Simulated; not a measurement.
# C4H7NO: single points with varied inputs

How do the results and run time of C4H7NO respond when the settings are drawn wide?

Method: the settings change from run to run; program: unnamed code, Gaussian basis.

### Step 1. The molecule

The geometry comes from an earlier relaxation with PBE0-D4 in a triple-zeta def2 set; it is a stationary point, not always the lowest conformer.

SMILES `CCOCC#N`, 13 atoms, charge 0, spin multiplicity 1.

Atoms are counted from 1 here; the program's logs count them from 0.

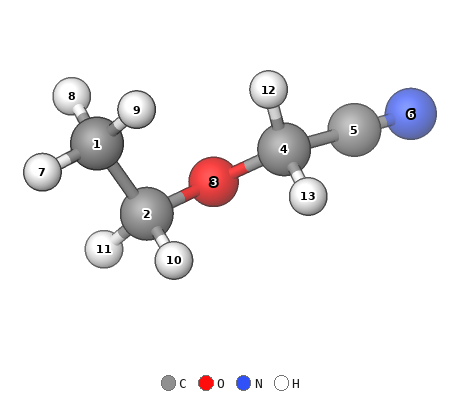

The structure; carbon grey, oxygen red, nitrogen blue, hydrogen white; atoms are numbered from 1 in the order of the file.

Geometry (Å):

```csv
atom,x (Å),y (Å),z (Å)
C1,-0.26021,-1.65258,0.55207
C2,0.60725,-0.89038,-0.42671
O3,0.00734,0.29412,-0.91847
C4,-0.06655,1.31182,0.03402
C5,-0.51221,2.54347,-0.60928
N6,-0.86279,3.52893,-1.08302
H7,0.21719,-2.60237,0.80400
H8,-1.23642,-1.86569,0.11212
H9,-0.41193,-1.10780,1.48660
H10,1.58114,-0.64889,0.02391
H11,0.79600,-1.49508,-1.31528
H12,-0.77298,1.08193,0.84347
H13,0.91417,1.50250,0.49656
```

### Step 2. rPW86-PBE/ANO-RCC-VTZP

Set apart from the defaults: atoms shaken by 0.08 Å.

The input, in.yaml:

```yaml
crystal:
  periodic: [false, false, false]
  atoms:
    - {symbol: C, position_ang: [-0.295606, -1.501598, 0.571578]}
    - {symbol: C, position_ang: [0.671361, -0.827693, -0.352336]}
    - {symbol: O, position_ang: [-0.010931, 0.388891, -0.893405]}
    - {symbol: C, position_ang: [-0.111613, 1.360556, -0.042216]}
    - {symbol: C, position_ang: [-0.579366, 2.535726, -0.478087]}
    - {symbol: N, position_ang: [-0.885661, 3.356401, -1.154418]}
    - {symbol: H, position_ang: [0.035850, -2.595382, 0.722734]}
    - {symbol: H, position_ang: [-1.182266, -1.742691, 0.110975]}
    - {symbol: H, position_ang: [-0.379572, -1.074681, 1.550845]}
    - {symbol: H, position_ang: [1.518620, -0.535126, 0.046671]}
    - {symbol: H, position_ang: [0.907314, -1.369701, -1.380747]}
    - {symbol: H, position_ang: [-0.570199, 1.150736, 0.797281]}
    - {symbol: H, position_ang: [0.887155, 1.440201, 0.419797]}
basis:
  gaussian: {orbitals: ANO-RCC-VTZP}
hamiltonian: {xc: {name: rPW86-PBE}}
output: {forces: true}
```

Started as:

```bash
dft run in.yaml --threads 4 --pin off --events-out ev --progress --plain --max-ram 10444MiB
```

Output (excerpt; [...] marks lines left out):

```text
Functional definition: rPW86-PBE
  name "rPW86-PBE"
  cite "Murray, Lee & Langreth, J. Chem. Theory Comput. 5, 2754 (2009) doi:10.1021/ct900365q"
  cite "Perdew, Burke & Ernzerhof, Phys. Rev. Lett. 77, 3865 (1996) doi:10.1103/PhysRevLett.77.3865"
  parent pbe
[...]
1694 factors; their error is unknown
[...]
mean field -7819.91353313 eV, -287.3765218147 hartree, gradient 3.7e-5 eV, S^2 0.000000; 0 other end points of the search recorded, 0 dependent functions left out
[...]
reference -7819.91370251 eV, -287.3765280392 hartree; 23, 23 occupied and 255, 255 virtual orbitals, 1694 factors
Total energy: -7819.91370251 eV, -287.3765280392 hartree
Relativity: scalar
Atom 0 at    -0.295606    -1.501598     0.571578 Å, force     2.740154    -3.027339     0.561071 eV/Å
Atom 1 at     0.671361    -0.827693    -0.352336 Å, force    -4.651722    -0.989238    -4.819670 eV/Å
Atom 2 at    -0.010931     0.388891    -0.893405 Å, force     0.088375    -4.159840    -4.278004 eV/Å
Atom 3 at    -0.111613     1.360556    -0.042216 Å, force     4.647847    -0.130499     2.714373 eV/Å
Atom 4 at    -0.579366     2.535726    -0.478087 Å, force     0.835771    -1.283835     0.894153 eV/Å
Atom 5 at    -0.885661     3.356401    -1.154418 Å, force    -2.396574     6.011027    -3.971018 eV/Å
Atom 6 at     0.035850    -2.595382     0.722734 Å, force     0.207531     1.293860     0.241490 eV/Å
Atom 7 at    -1.182266    -1.742691     0.110975 Å, force    -2.491556     0.361816    -1.079597 eV/Å
Atom 8 at    -0.379572    -1.074681     1.550845 Å, force    -0.234350     0.426024     0.467249 eV/Å
Atom 9 at     1.518620    -0.535126     0.046671 Å, force     4.388758     1.413832     2.232075 eV/Å
Atom 10 at     0.907314    -1.369701    -1.380747 Å, force    -0.530359     0.547968     2.253455 eV/Å
Atom 11 at    -0.570199     1.150736     0.797281 Å, force    -3.345271    -1.660406     4.624295 eV/Å
Atom 12 at     0.887155     1.440201     0.419797 Å, force     0.741397     1.196631     0.160129 eV/Å
Dipole moment:     0.332492    -0.839806     0.599126 e Å
```

It took 14 s on 4 threads of Arm Neoverse V2, shared host; peak memory 0.6 GiB.

Largest force 7.592 eV/Å, dipole 5.21 D.

### Step 3. CAM-B3LYP/def2-mTZVPP

Options: density fitting with def2-universal-jkfit.

The input, in.yaml:

```yaml
crystal:
  periodic: [false, false, false]
  atoms:
    - {symbol: C, position_ang: [-0.260213, -1.652579, 0.552072]}
    - {symbol: C, position_ang: [0.607247, -0.890381, -0.426706]}
    - {symbol: O, position_ang: [0.007335, 0.294121, -0.918469]}
    - {symbol: C, position_ang: [-0.066551, 1.311824, 0.034025]}
    - {symbol: C, position_ang: [-0.512207, 2.543475, -0.609278]}
    - {symbol: N, position_ang: [-0.862785, 3.528934, -1.083025]}
    - {symbol: H, position_ang: [0.217195, -2.602367, 0.803997]}
    - {symbol: H, position_ang: [-1.236421, -1.865685, 0.112115]}
    - {symbol: H, position_ang: [-0.411932, -1.107799, 1.486599]}
    - {symbol: H, position_ang: [1.581138, -0.648890, 0.023906]}
    - {symbol: H, position_ang: [0.796002, -1.495082, -1.315278]}
    - {symbol: H, position_ang: [-0.772980, 1.081931, 0.843467]}
    - {symbol: H, position_ang: [0.914173, 1.502498, 0.496563]}
basis:
  gaussian: {orbitals: def2-mTZVPP, fitting: {mean_field: def2-universal-jkfit}}
hamiltonian: {xc: {name: CAM-B3LYP}}
```

Launched as before.

Output (excerpt; [...] marks lines left out):

```text
Functional definition: CAM-B3LYP
  name "CAM-B3LYP"
  cite "Yanai, Tew & Handy, Chem. Phys. Lett. 393, 51 (2004) doi:10.1016/j.cplett.2004.06.011"
  cite "Iikura, Tsuneda, Yanai & Hirao, J. Chem. Phys. 115, 3540 (2001) doi:10.1063/1.1383587"
  cite "Becke, Phys. Rev. A 38, 3098 (1988) doi:10.1103/PhysRevA.38.3098"
  cite "Lee, Yang & Parr, Phys. Rev. B 37, 785 (1988) doi:10.1103/PhysRevB.37.785"
  cite "Vosko, Wilk & Nusair, Can. J. Phys. 58, 1200 (1980) doi:10.1139/p80-159"
[...]
  # Exact exchange under (alpha + beta erf(omega r))/r, Becke's under what is left of 1/r.
[...]
580 factors; integrals over basis functions are off by at most 8.7e-1 eV
580 factors; integrals over basis functions are off by at most 1.1e-4 eV
[...]
mean field -7797.07798030 eV, -286.5373307267 hartree, gradient 5.3e-5 eV, S^2 0.000000; 0 other end points of the search recorded, 0 dependent functions left out
reference -7797.07810671 eV, -286.5373353722 hartree; 23, 23 occupied and 136, 136 virtual orbitals, 580 factors
Total energy: -7797.07810671 eV, -286.5373353722 hartree
```

Wall time 1.5 s (4 threads of Arm Neoverse V2, shared host).

### Step 4. r2SCAN0/def2-SVP

This run has finite nuclei.

in.yaml, as its differences from that of step 3:

```diff
@@ -17,3 +17,4 @@
 basis:
-  gaussian: {orbitals: def2-mTZVPP, fitting: {mean_field: def2-universal-jkfit}}
-hamiltonian: {xc: {name: CAM-B3LYP}}
+  gaussian: {orbitals: def2-SVP, nuclear_model: gaussian}
+hamiltonian: {xc: {name: r2SCAN0}}
+output: {forces: true}
```

Launched as before.

Output (excerpt; [...] marks lines left out):

```text
Functional definition: r2SCAN0
  name "r2SCAN0"
  cite "Bursch, Neugebauer, Ehlert & Grimme, J. Chem. Phys. 156, 134105 (2022) doi:10.1063/5.0086040"
  cite "Furness, Kaplan, Ning, Perdew & Sun, J. Phys. Chem. Lett. 11, 8208 (2020) doi:10.1021/acs.jpclett.0c02405"
  cite "Furness, Kaplan, Ning, Perdew & Sun, J. Phys. Chem. Lett. 11, 9248 (2020) doi:10.1021/acs.jpclett.0c03077"
  parent r2scan
[...]
1218 factors; integrals over basis functions are off by at most 1.3e-3 eV
[...]
mean field -7786.62320484 eV, -286.1531248151 hartree, gradient 2.6e-5 eV, S^2 0.000000; 0 other end points of the search recorded, 0 dependent functions left out
[...]
reference -7786.62321215 eV, -286.1531250838 hartree; 23, 23 occupied and 96, 96 virtual orbitals, 1218 factors
Total energy: -7786.62321215 eV, -286.1531250838 hartree
[...]
Atom 3 at    -0.066551     1.311824     0.034025 Å, force    -0.015877    -0.241576    -0.396332 eV/Å
Atom 4 at    -0.512207     2.543475    -0.609278 Å, force     0.093295    -0.233237     0.182524 eV/Å
Atom 5 at    -0.862785     3.528934    -1.083025 Å, force    -0.114025     0.311326    -0.175790 eV/Å
Atom 6 at     0.217195    -2.602367     0.803997 Å, force     0.041685    -0.106191     0.034952 eV/Å
Atom 7 at    -1.236421    -1.865685     0.112115 Å, force    -0.122714    -0.017136    -0.055440 eV/Å
Atom 8 at    -0.411932    -1.107799     1.486599 Å, force    -0.027405     0.059136     0.116624 eV/Å
Atom 9 at     1.581138    -0.648890     0.023906 Å, force     0.122328     0.017605     0.044818 eV/Å
Atom 10 at     0.796002    -1.495082    -1.315278 Å, force     0.039143    -0.088409    -0.092270 eV/Å
Atom 11 at    -0.772980     1.081931     0.843467 Å, force    -0.075623    -0.007589     0.103962 eV/Å
Atom 12 at     0.914173     1.502498     0.496563 Å, force     0.097219     0.036201     0.065266 eV/Å
Dipole moment:     0.327634    -0.781591     0.591166 e Å
```

Wall time 2.6 s (4 threads of Arm Neoverse V2, shared host).

Largest force 0.464 eV/Å, dipole 4.96 D.

### Step 5. PBE0/ANO-RCC-VTZP

Options: finite nuclei, D3(BJ) dispersion, high accuracy.

in.yaml, as its differences from that of step 4:

```diff
@@ -17,4 +17,4 @@
 basis:
-  gaussian: {orbitals: def2-SVP, nuclear_model: gaussian}
-hamiltonian: {xc: {name: r2SCAN0}}
-output: {forces: true}
+  gaussian: {orbitals: ANO-RCC-VTZP, nuclear_model: gaussian}
+hamiltonian: {xc: {name: PBE0}, dispersion: d3bj}
+accuracy: high
```

Launched as before.

Output:

```text
Functional definition: PBE0
  name "PBE0"
  cite "Adamo & Barone, J. Chem. Phys. 110, 6158 (1999) doi:10.1063/1.478522"
  cite "Perdew, Burke & Ernzerhof, Phys. Rev. Lett. 77, 3865 (1996) doi:10.1103/PhysRevLett.77.3865"
  parent pbe
  parameter a = 0.25
  parameter kappa = 0.804
  parameter beta = 0.06672455060314922
  exchange = (1 - a)*pbe_x(kappa = kappa, mu = beta*pi^2/3) + a*exact_x
  correlation = pbe_c(beta = beta)
5343 factors; integrals over basis functions are off by at most 2.8e-9 eV
mean field evaluation 1: about -7787.1930 eV, gradient 6.4e1 eV
mean field evaluation 2: about -7782.2792 eV, gradient 7.9e1 eV
mean field evaluation 4: about -7795.7956 eV, gradient 5.3e0 eV
mean field evaluation 8: about -7796.1453 eV, gradient 1.2e0 eV
mean field evaluation 16: about -7796.1482 eV, gradient 1.3e-4 eV
mean field -7796.14816698 eV, -286.5031607173 hartree, gradient 2.0e-8 eV, S^2 0.000000; 0 other end points of the search recorded, 0 dependent functions left out
reference -7796.14817242 eV, -286.5031609173 hartree; 23, 23 occupied and 255, 255 virtual orbitals, 5343 factors
Total energy: -7796.35680233 eV, -286.5108279252 hartree
Relativity: scalar
```

Wall time 83 s (4 threads of Arm Neoverse V2, shared host); peak memory 3 GiB.

### Step 6. B2GP-PLYP/def2-SVPD

Options: charge +1, multiplicity 2.

in.yaml, as its differences from that of step 5:

```diff
@@ -17,4 +17,6 @@
 basis:
-  gaussian: {orbitals: ANO-RCC-VTZP, nuclear_model: gaussian}
-hamiltonian: {xc: {name: PBE0}, dispersion: d3bj}
-accuracy: high
+  gaussian: {orbitals: def2-SVPD}
+total_charge: 1
+magnetization: {spin_polarized: true, initial_magnetization: 1}
+hamiltonian: {xc: {name: B2GP-PLYP}}
+output: {forces: true}
```

The command is unchanged.

Output (excerpt; [...] marks lines left out):

```text
Functional definition: B2GP-PLYP
  name "B2GP-PLYP"
  cite "Karton, Tarnopolsky, Lamère, Schatz & Martin, J. Phys. Chem. A 112, 12868 (2008) doi:10.1021/jp801805p"
  cite "Becke, Phys. Rev. A 38, 3098 (1988) doi:10.1103/PhysRevA.38.3098"
  cite "Lee, Yang & Parr, Phys. Rev. B 37, 785 (1988) doi:10.1103/PhysRevB.37.785"
[...]
1780 factors; integrals over basis functions are off by at most 9.9e-4 eV
[...]
mean field -7762.29996564 eV, -285.2592622616 hartree, gradient 8.0e-6 eV, S^2 0.759941; 0 other end points of the search recorded, 0 dependent functions left out
6 core orbitals not correlated: weight in the atoms' cores, before any rotation towards them, 1.000 or more for the frozen orbitals, at most 0.000 for the correlated occupied ones
reference -7762.30010118 eV, -285.2592672423 hartree; 17, 16 occupied and 156, 157 virtual orbitals, 1780 factors
[...]
Atom 3 at    -0.066551     1.311824     0.034025 Å, force    -0.132239     2.017814    -0.698388 eV/Å
Atom 4 at    -0.512207     2.543475    -0.609278 Å, force     0.388239    -1.432204     0.671161 eV/Å
Atom 5 at    -0.862785     3.528934    -1.083025 Å, force    -0.532012     1.555687    -0.737344 eV/Å
Atom 6 at     0.217195    -2.602367     0.803997 Å, force     0.296773    -0.009815    -0.222855 eV/Å
Atom 7 at    -1.236421    -1.865685     0.112115 Å, force    -0.060847    -0.058512    -0.130664 eV/Å
Atom 8 at    -0.411932    -1.107799     1.486599 Å, force     0.084538     0.131223     0.083551 eV/Å
Atom 9 at     1.581138    -0.648890     0.023906 Å, force    -0.090588     0.336536     0.226996 eV/Å
Atom 10 at     0.796002    -1.495082    -1.315278 Å, force    -0.159094    -0.023344    -0.127085 eV/Å
Atom 11 at    -0.772980     1.081931     0.843467 Å, force    -0.167233    -0.615926     0.181466 eV/Å
Atom 12 at     0.914173     1.502498     0.496563 Å, force     0.196835    -0.385044     0.123740 eV/Å
Dipole moment:     0.498737    -1.153984     0.619096 e Å
```

Run time: 24 s. Hardware: 4 threads of Arm Neoverse V2, shared host; peak memory 1.1 GiB.

Largest force 2.139 eV/Å, ⟨S²⟩ 0.760.

[end of part 1 of 2]
